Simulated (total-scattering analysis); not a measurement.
# Heating the corundum-type solid solution (Fe₀.₅₅,Cr₀.₄₅)₂O₃: what happens to the pair distribution function

720 atoms of the corundum-type solid solution (Fe₀.₅₅,Cr₀.₄₅)₂O₃ were heated step by step at zero pressure. The method: classical molecular dynamics, Morse and Coulomb pair potential with partial charges (Pedone, Malavasi, Menziani, Cormack and Segre, J. Phys. Chem. B 110, 11780 (2006)). On the left stands the X-ray G(r) at three temperatures, each an average over 5.2 ps, on the right the mean square displacement along one direction. The run at 3710 K is left out, neither a sound crystal nor a full liquid.

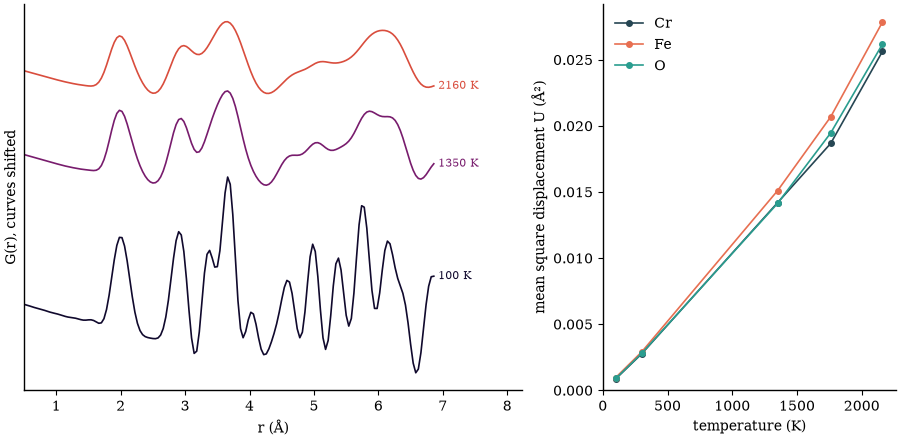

The peaks of G(r) are the distances between atoms; small ripples between them can come from the limited range of Q. Heating makes them wider and lower, since every atom swings further: U of O grows from 0.0028 Å² at 300 K to 0.026 Å² at 2160 K. Over that range T rises 7.2-fold and U between 9.3-fold (Cr) and 9.6-fold (Fe), more than in proportion, since the vibrations aren't quite harmonic. The motion is classical, so U goes to zero with the temperature; real atoms keep their zero-point motion. None of the runs shown melted in its few picoseconds. A small perfect crystal without a surface can be heated well beyond its melting point before it melts.

Unless a measurement is named, the values are calculated.

The run (LAMMPS, dynamics of 58051 steps in all, Cr65Fe79O216, 720 atoms) took 3.9 min on 1 thread of Arm Neoverse V1, shared host.
